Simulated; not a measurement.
# Counting the atoms in a cell of CsFeF₃

CsFeF₃ in the cubic space group Pm3̄m; a = 4.222 Å. Cell and atoms were relaxed with PBEsol.

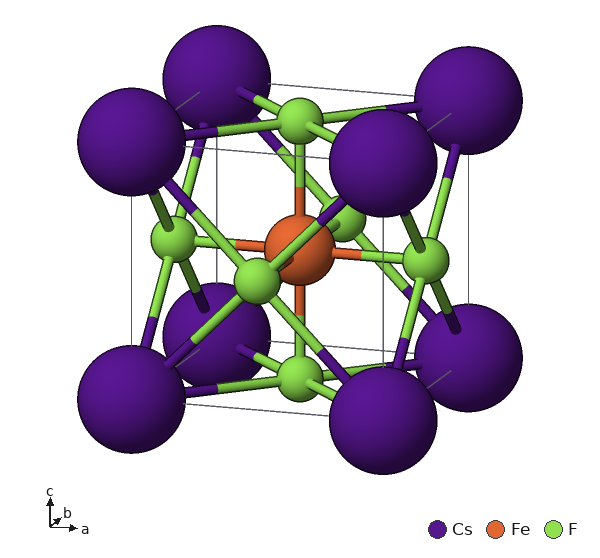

The picture shows more atoms than one cell owns: a corner is shared by eight cells, an edge by four and a face by two. That gives:

```
element        place  drawn  share of each  atoms
     Cs  at a corner      8            1/8      1
     Fe       inside      1              1      1
      F    on a face      6            1/2      3
```

So the cell holds 1 Cs, 1 Fe and 3 F, which is one formula unit of CsFeF₃.

Its volume is 75.25 Å³ and the atoms in it weigh 245.75 u, so the density is 245.75 × 1.6605 / 75.25 = 5.42 g/cm³.

The run says nothing on whether this crystal structure is the stable one.

Measured cost: 11 s on 4 threads of Arm Neoverse V2, shared host (cell relaxation, PBEsol, spin-polarised, CsFeF3, 5 atoms, k-mesh 8×8×8, cutoff 420 eV).
